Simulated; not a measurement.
# Which axis? Three views of TiGa₃

TiGa₃, tetragonal, space group I4/mmm (No. 139), a = 3.750 Å and c = 8.697 Å. This is the relaxed structure, by r²SCAN with rVV10 dispersion.

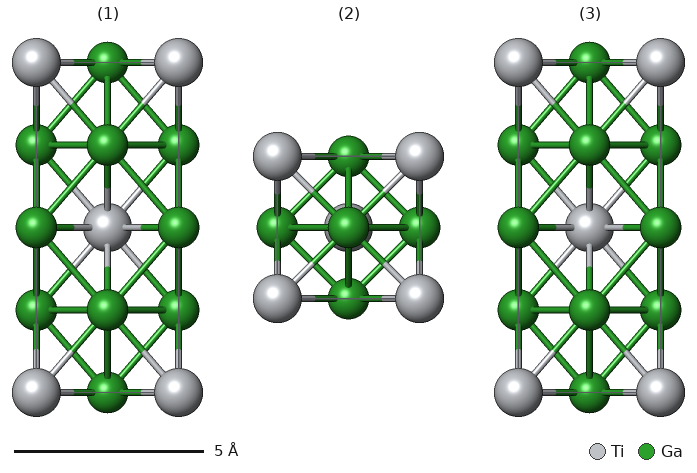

**Which panel looks down c?** Panel (2). Down c the outline of a tetragonal cell is a square, 3.75 Å on a side. The other two show rectangles of 3.75 by 8.70 Å.

Atoms that lie behind one another merge in such a view: the 23 balls drawn show at 15 places down a, 15 places down b and 9 places down c.

Cost of the run (cell relaxation, r2SCAN+rVV10, TiGa3, 4 atoms, k-mesh 12×12×12, cutoff 500 eV): 57 s of wall time on 4 threads of Arm Neoverse V2, shared host.
